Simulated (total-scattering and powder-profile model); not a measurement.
# What X-rays and neutrons weigh differently in NaCl

NaCl in the cubic space group Fm3̄m, with a = 5.620 Å. Both functions were computed from this structure, cut at Q = 22 Å⁻¹.

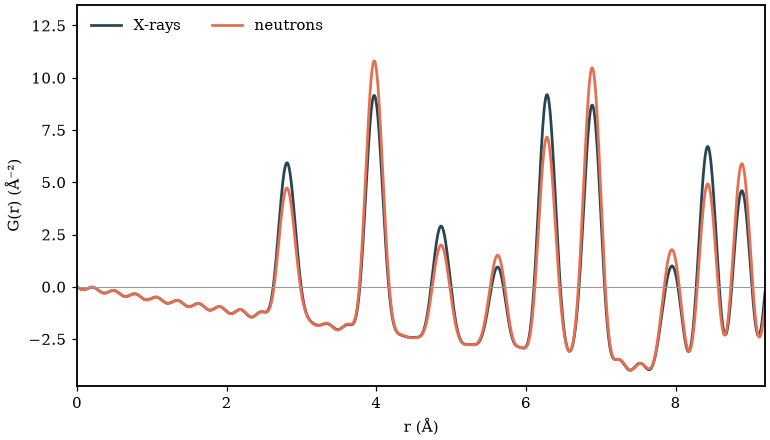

Every pair of atoms contributes at the same distance to both curves, but not with the same weight, since it counts by the product of what both atoms scatter. Cl–Cl pairs, nearest at 3.97 Å, have a weight of 1.47 with X-rays and 2.10 with neutrons (1 would be a pair of average scatterers). X-rays weigh atoms by their electrons (Cl 17 and Na 11), neutrons by nuclear scattering lengths (Cl 9.6 fm and Na 3.6 fm).
